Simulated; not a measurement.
# ReSe2 (layers cut from the bulk crystal): band gap by G0W0 on PBEsol, part 2 of 2

How far does one-shot GW move the PBEsol gap of ReSe2 (layers cut from the bulk crystal)?

PBEsol, then G0W0 on it, plane waves, PAW. Known limits of the many-body steps: finite bands, screening cutoff and k mesh; no spin-orbit coupling in G0W0; no spin polarisation; screening cutoff under 40 eV in some runs.

So far. Step 2 (Bands along the symmetry lines): Over mesh and path the gap is 1.292 eV, from k = (0.100, 0.000, 0.000) to k = Γ. The least direct gap found is 1.315 eV, at k = (0.050, 0.000, 0.000). On the 4×4×1 mesh alone the same run gives 1.323 eV, so that mesh misses an edge of PBEsol: 1.323 − 1.292 = +0.031 eV. The program's warnings for this run: xc potential rough in thin density.

## 3. One-shot GW

G0W0 replaces the xc potential by a self-energy built once from the orbitals of the start. Levels are corrected in the window of bands that the input names, at points of the mesh.

This step: G0W0 on PBEsol, plane waves, PAW; PAW set soft_1.

File input.yaml:

```yaml
crystal:
  lattice:
    - [6.5168608899, -0.0687736726, 0.0]
    - [-3.2676615932, 5.8562068864, 0.0]
    - [0.0, 0.0, 30.8]
  atoms:
    - { symbol: Se, position: [0.9771816701, 0.3358341485, 0.445517196] }
    - { symbol: Se, position: [0.4865001905, 0.3878911192, 0.4386807865] }
    - { symbol: Se, position: [0.9872324562, 0.8465775793, 0.4594047552] }
    - { symbol: Se, position: [0.4805923478, 0.8814252825, 0.4536492854] }
    - { symbol: Re, position: [0.2021173185, 0.234041881, 0.4993166992] }
    - { symbol: Re, position: [0.6500650875, 0.2616883945, 0.497913531] }
    - { symbol: Re, position: [0.1481542775, 0.6246665988, 0.502086469] }
    - { symbol: Re, position: [0.5961020465, 0.6523131123, 0.5006833008] }
    - { symbol: Se, position: [0.8109869088, 0.039777414, 0.5405952448] }
    - { symbol: Se, position: [0.3176270172, 0.0049297109, 0.5463507146] }
    - { symbol: Se, position: [0.3117191745, 0.4984638741, 0.5613192135] }
    - { symbol: Se, position: [0.8210376949, 0.5505208449, 0.554482804] }
  periodic: [true, true, false]
kpoints:
  mp_grid: { grid: [2, 2, 1] }
hamiltonian:
  xc: pbesol
  pseudopotentials: { kind: paw, paw: { folder: soft_1 }, xc_functional: pbe }
scf:
  occupations: { method: fixed }
  convergence: { dr2_threshold: 1.0e-10 }
gw:
  n_empty_bands: 938
  ecut_chi: 50.0
  qp_bands: [v4, c4]
  qp_kpoints: band_edges
  screening: { model: contour_deformation }
```

On the command line:

```console
$ dft run input.yaml --threads 4 --pin off --max-ram 17510MiB --backend cpu --events-out ev --progress --plain --runs-dir out
```

Numbers of over 12 decimals in the logs are rounded to 6 here.

What it wrote:

```text
[...]
Crystal: 12 atoms, lattice volume = 1168.532 Å³
Basis set: ecut = 420 eV, 22787 PW (Γ)
Bands: 113, of which v1, the nominal top of the filled ones, is band 94 counted from 1 (93 counted from 0)
Symmetry: 2 space group operations
[...]
k-points: 4
[...]
SCF iter   1: F=—  HF=-86353.722678 eV  |F-HF|=—  |Δ(HF+E_count)|=         —  Δρ=1.65e-2  dr2=7.26e0  ethr=3.10e-3  ⟨swp⟩=7.0  Hψ=1799  notcnv=0  defer=60
[...]
SCF iter  16: F=-86351.989511 eV  HF=-86351.989511 eV  |F-HF|=3.49e-10  |Δ(HF+E_count)|=    0.00e0  Δρ=1.77e-8  dr2=6.00e-12  ethr=1.00e-12  ⟨swp⟩=2.8  Hψ=807  notcnv=0
SCF 1 converged in 16 iterations: F = -86351.989511 eV  dr2 = 6.00e-12
[...]
NSCF: frozen V_eff on 4 k-points
G₀W₀ screening: q 1/4
[... further progress lines ...]
[...]
SCF converged after 16 iterations
Free energy (F): -86351.989511 eV
[...]
Internal energy: -86351.989511 eV  (E = F + TS)
E sigma→0 (E₀):  -86351.989511 eV
Fermi energy:    -5.070619 eV
[...]
--- Band table (eV) ---
  k-point 0: bands = [... 90 lower, -5.5298, -5.5260, -5.1224, -5.0706, -3.7529, -3.1648, -3.0237, -2.9575, ... 15 higher]
  k-point 1: bands = [... 90 lower, -6.0282, -5.8534, -5.5215, -5.1483, -3.6811, -3.4091, -3.2456, -3.1614, ... 15 higher]
  k-point 2: bands = [... 90 lower, -5.8165, -5.7369, -5.6973, -5.4298, -3.5143, -3.4594, -3.4479, -3.3209, ... 15 higher]
  k-point 3: bands = [... 90 lower, -5.9847, -5.9016, -5.5963, -5.5393, -3.5861, -3.3164, -3.2619, -3.1264, ... 15 higher]
  ° read free of the cell's end (the report's vacuum.weakly_bound_levels)
--- G₀W₀: contour deformation, 7 samples at zero and on the imaginary axis and 1 off it, 4 q-points, 938 empty bands' worth ---
  eigenvalues of the whole cell's RPA ε∞ on this k-mesh (on a slab, of 1 + 4πα/V) = 1.1708, 3.9617, 4.3772; static W/v taken at q = 0 is 0.448131
  gw.qp_kpoints: band_edges: 4 of 4 stored k-points solved, in 1 pass; an edge of the gap read off the rows below is read off those points alone
    ik  band        ε_KS         Σx   Σc(E_QP)       V_xc       Z   E_QP_lin       E_QP  E_QP is
     0    91     -5.5298   -19.3432     1.9162   -17.4295  0.7320    -5.5273    -5.5273  root
     0    92     -5.5260   -21.7500     1.7172   -20.1987  0.7250    -5.3608    -5.3601  root
     0    93     -5.1224   -20.8264     1.8211   -19.1294  0.7334    -4.9988    -4.9984  root
     0    94     -5.0706   -21.3390     1.5686   -19.9334  0.7283    -4.9083    -4.9076  root
     0    95     -3.7529   -15.0588    -2.8872   -18.7130  0.7343    -2.9630    -2.9858  root
     0    96     -3.1648   -15.1666    -3.2050   -19.1768  0.7316    -2.3314    -2.3595  root
     0    97     -3.0237   -16.5905    -3.3269   -20.7847  0.7228    -2.1179    -2.1564  root
     0    98     -2.9575   -15.7233    -3.4239   -19.9680  0.7237    -2.1032    -2.1367  root
     1    91     -6.0282   -19.6192     1.9721   -17.6667  0.7267    -6.0087    -6.0087  root
     1    92     -5.8534   -19.0865     2.0022   -17.0418  0.7249    -5.8960    -5.8959  root
     1    93     -5.5215   -21.4069     1.7882   -19.7785  0.7221    -5.3624    -5.3617  root
     1    94     -5.1483   -21.1348     1.7560   -19.5277  0.7305    -5.0001    -4.9995  root
     1    95     -3.6811   -15.0615    -3.0473   -18.8686  0.7321    -2.8986    -2.9214  root
     1    96     -3.4091   -14.9911    -3.2763   -19.0545  0.7328    -2.5960    -2.6219  root
     1    97     -3.2456   -15.6106    -3.5732   -20.0674  0.7342    -2.3262    -2.3621  root
     1    98     -3.1614   -17.3598    -3.2438   -21.4860  0.7232    -2.2415    -2.2789  root
     2    91     -5.8165   -20.3253     2.0160   -18.3598  0.7203    -5.7661    -5.7660  root
     2    92     -5.7369   -18.9475     1.9625   -16.9459  0.7285    -5.7760    -5.7760  root
     2    93     -5.6973   -20.3799     2.0196   -18.3968  0.7257    -5.6609    -5.6608  root
     2    94     -5.4298   -20.1054     1.8741   -18.3008  0.7292    -5.3605    -5.3603  root
     2    95     -3.5143   -15.8292    -3.0642   -19.6956  0.7300    -2.6856    -2.7122  root
     2    96     -3.4594   -15.5003    -3.4418   -19.7793  0.7321    -2.5919    -2.6222  root
     2    97     -3.4479   -15.4232    -3.1831   -19.4019  0.7307    -2.6256    -2.6523  root
     2    98     -3.3209   -16.5407    -3.3351   -20.7563  0.7295    -2.4052    -2.4405  root
     3    91     -5.9847   -20.5167     2.0099   -18.5744  0.7200    -5.9173    -5.9171  root
     3    92     -5.9016   -19.9802     1.9731   -18.0403  0.7273    -5.8684    -5.8684  root
     3    93     -5.5963   -18.7131     2.0259   -16.6212  0.7301    -5.6624    -5.6622  root
     3    94     -5.5393   -21.0885     1.9182   -19.2809  0.7258    -5.4290    -5.4287  root
     3    95     -3.5861   -15.6696    -3.4047   -19.9328  0.7344    -2.6957    -2.7277  root
     3    96     -3.3164   -14.6947    -3.2785   -18.7478  0.7332    -2.5164    -2.5417  root
     3    97     -3.2619   -16.2806    -3.3239   -20.4588  0.7268    -2.3737    -2.4076  root
     3    98     -3.1264   -15.7832    -3.2781   -19.8812  0.7300    -2.2752    -2.3065  root
```

Run time: 15 min. Hardware: 4 threads of Arm Neoverse V2, shared host; peak memory 13 GiB.

This step gave:

- bands summed: 1032
- plane waves in the screening matrix: 931
- q-points in the mesh: 4
- G0W0 gap over the corrected points: 1.922 eV
- k of the valence top: 0, 0, 0
- k of the conduction bottom: 0, 0, 0
- starting gap on the mesh: 1.318 eV
- Z at the valence top: 0.7283
- Z at the conduction bottom: 0.7343
- least direct G0W0 gap over the corrected points: 1.922 eV

Over all 4 irreducible mesh points the G0W0 gap is 1.922 eV, direct, at k = Γ. The PBEsol gap of this run on the mesh is 1.318 eV. The two states that bound the G0W0 gap lie that far apart at the start, so the correction of the gap is 1.922 − 1.318 = +0.604 eV. The start of this run differs from the step before in mesh (4×4×1 and 2×2×1).

Labels follow the order of the start: v1 is the top filled band, c1 the lowest empty one; levels that stay degenerate share a row, the window can cut a multiplet, doubted levels are not marked in this list, bands outside the window were not corrected, and the list may be a part of the corrected levels. The levels before and after the correction (eV, zero at the valence-band top of each column):

|  | conduction bottom | valence top |
| --- | --- | --- |
| Kohn-Sham | 1.32 | 0.00 |
| G0W0 | 1.92 | 0.00 |

|  | level | occupation | energy (eV) |
| --- | --- | --- | --- |
| Kohn-Sham | Γ v4 | 2 | -0.459 |
| Kohn-Sham | Γ v3 | 2 | -0.455 |
| Kohn-Sham | Γ v2 | 2 | -0.052 |
| Kohn-Sham | Γ v1 | 2 | 0.000 |
| Kohn-Sham | Γ c1 | 0 | 1.318 |
| Kohn-Sham | Γ c2 | 0 | 1.906 |
| Kohn-Sham | Γ c3 | 0 | 2.047 |
| Kohn-Sham | Γ c4 | 0 | 2.113 |
| G0W0 | Γ v4 | 2 | -0.620 |
| G0W0 | Γ v3 | 2 | -0.452 |
| G0W0 | Γ v2 | 2 | -0.091 |
| G0W0 | Γ v1 | 2 | 0.000 |
| G0W0 | Γ c1 | 0 | 1.922 |
| G0W0 | Γ c2 | 0 | 2.548 |
| G0W0 | Γ c3 | 0 | 2.751 |
| G0W0 | Γ c4 | 0 | 2.771 |

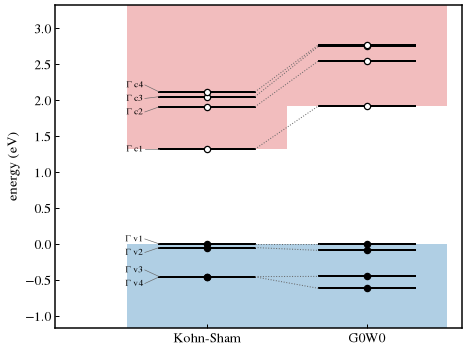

Levels before and after the correction. Shaded: valence and conduction bands. Filled marks are occupied levels, open marks empty ones.

The parts of the quasiparticle energy for the two states that bound the G0W0 gap, in eV on the run's own scale (QP = start + Σx + Σc − Vxc, with Σc at the quasiparticle energy):

| edge | k | band | start | Σx | Σc | Vxc | Z | QP |
| --- | --- | --- | --- | --- | --- | --- | --- | --- |
| valence top | Γ | 94 | −5.071 | −21.339 | 1.569 | −19.933 | 0.728 | −4.908 |
| conduction bottom | Γ | 95 | −3.753 | −15.059 | −2.887 | −18.713 | 0.734 | −2.986 |

## 4. The runs together

Each gap is the least one over the points named; times are wall times on shared hosts, not benchmarks. A G0W0 time includes the run's own self-consistent start. Rows marked * are further runs, not shown as steps, whose inputs differ from the G0W0 step on the same start in the columns given; solver thresholds can differ too.

| level | mesh | files, cutoff | bands summed, screening | points | gap (eV) | valence top | conduction bottom | least direct gap (eV) | time |
| --- | --- | --- | --- | --- | --- | --- | --- | --- | --- |
| PBEsol | 4×4×1 | soft_1 PAW, 420 eV | - | mesh and path | 1.292 | (0.100, 0.000, 0.000) | Γ | 1.315 | 68 s |
| G0W0@PBEsol* | 2×2×1 | soft_1 PAW, 420 eV | 487, 28 eV | all 4 irreducible mesh points | 1.862 | Γ | Γ | 1.862 | 3.3 min |
| G0W0@PBEsol | 2×2×1 | soft_1 PAW, 420 eV | 1032, 50 eV | all 4 irreducible mesh points | 1.922 | Γ | Γ | 1.922 | 15 min |

## 5. Outcome

| Quantity | Value |
| --- | --- |
| PBEsol gap over mesh and path | 1.292 eV, from k = (0.100, 0.000, 0.000) to k = Γ |
| G0W0@PBEsol gap over all 4 irreducible mesh points | 1.922 eV, direct, at k = Γ |
| GW settings | 2×2×1 mesh, 938 empty bands, screening to 50 eV, PAW set soft_1 files |
| known limits | finite bands, screening cutoff and k mesh; no spin-orbit coupling in G0W0; no spin polarisation; screening cutoff under 40 eV in some runs |

Over all 4 irreducible mesh points the G0W0 gap is 1.922 eV, direct, at k = Γ. The PBEsol gap of this run on the mesh is 1.318 eV. The two states that bound the G0W0 gap lie that far apart at the start, so the correction of the gap is 1.922 − 1.318 = +0.604 eV. The valence state moves by −4.908 − (−5.071) = +0.163 eV and the conduction state by −2.986 − (−3.753) = +0.767 eV, on the run's own scale; with 487 bands the edge states move by +0.491 and +1.035 eV, so the split between the edges depends on the bands and cutoff. Over mesh and path, PBEsol puts the valence top at k = (0.100, 0.000, 0.000), where no G0W0 correction was computed. The G0W0 gap over the whole zone is therefore not known from this run; at its settings it can only be equal to or under the 1.922 eV found, and no correction is carried over from another point. For the start itself the gap is 1.292 eV over mesh and path and 1.318 eV on the mesh of the G0W0 run, in runs that differ in mesh (4×4×1 and 2×2×1). From 487 bands and 28 eV to 1032 bands and 50 eV the gap moves by 1.922 − 1.862 = +0.060 eV; bands and screening cutoff rise together, so their parts are not told apart. Two runs can't test a law of convergence, so the limit is not known. The G0W0 runs are scalar-relativistic; no run with spin-orbit coupling is shown, so its effect in this cell, which holds Re, is not known. The runs have no spin polarisation, and the cell holds Re; whether a magnetic state lies lower is not shown here. Where d states form a band edge, one-shot GW is known to depend on its start; the orbital character of the edges was not analysed here. No pair of G0W0 runs that differ in the mesh alone is shown (2×2×1 is a supercell whose nearest images lie 13 Å apart), so the error from the mesh is not known here. G0W0 is shown with one set of atomic data (soft_1 PAW), so the error from the files is not known here. A screening cutoff under 40 eV is crude: G0W0@PBEsol with 487 bands at 28 eV. Failed or unusable runs on PBEsol in this series, left out of the table: PBEsol+SOC (4×4×1 mesh, soft_1 PAW files, 420 eV) reached its time limit after 5.2 min.

[Paths, hosts, dates, memory and timing lines, banners, echoed tables and standing remarks are left out of the program output.]

[Logs are printed without paths, hosts, clocks, repeated set-up lines and the standing remarks that a program may print on its own settings, such as how far it seeks lower states.]

[Runs of the session that timed out or met a known fault of the program may be left out.]

[Cells called generated may have been cut or substituted from an entry of the Crystallography Open Database or the Materials Project.]

[Hosts, paths, dates, database ids (printed as entryN), source tags and the programs' standing remarks are cut or masked in the printed files.]
